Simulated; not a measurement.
# Atomic motion in the optical modes of GaSe

GaSe, trigonal, space group R3m (No. 160); a = 3.747 Å and c = 24.501 Å. Drawn are three of the zone-centre modes. The arrows give direction and relative size of each atom's displacement. Modes computed with PBEsol by linear response (a plane-wave cutoff of 420 eV and 9 × 9 × 9 k-points), at the computed lattice constants.

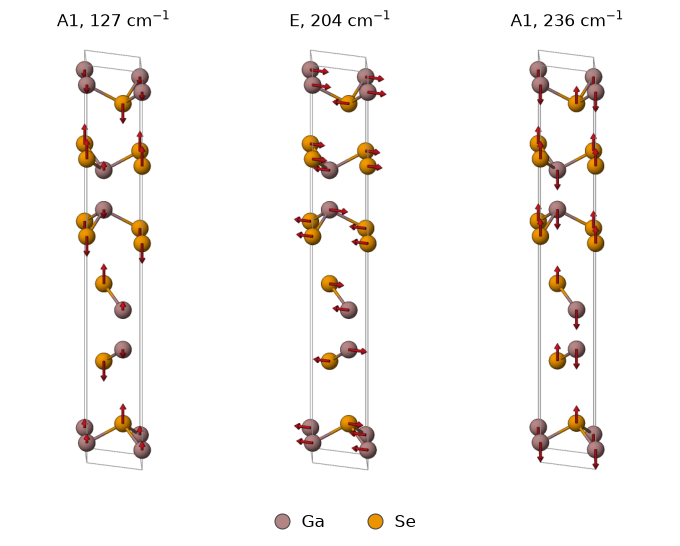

- The A1 mode at 127 cm⁻¹: Se has 85 % of the kinetic energy.
- The E mode at 204 cm⁻¹ is twofold, so the motion can also point elsewhere; in it Ga has 53 % of the kinetic energy.
- The A1 mode at 236 cm⁻¹: Ga has 53 % of the kinetic energy.

Measured cost: 6.4 min on 4 threads of Arm Neoverse V1, shared host (DFPT phonons, PBEsol, GaSe, 4 atoms, k-mesh 9×9×9, cutoff 420 eV).
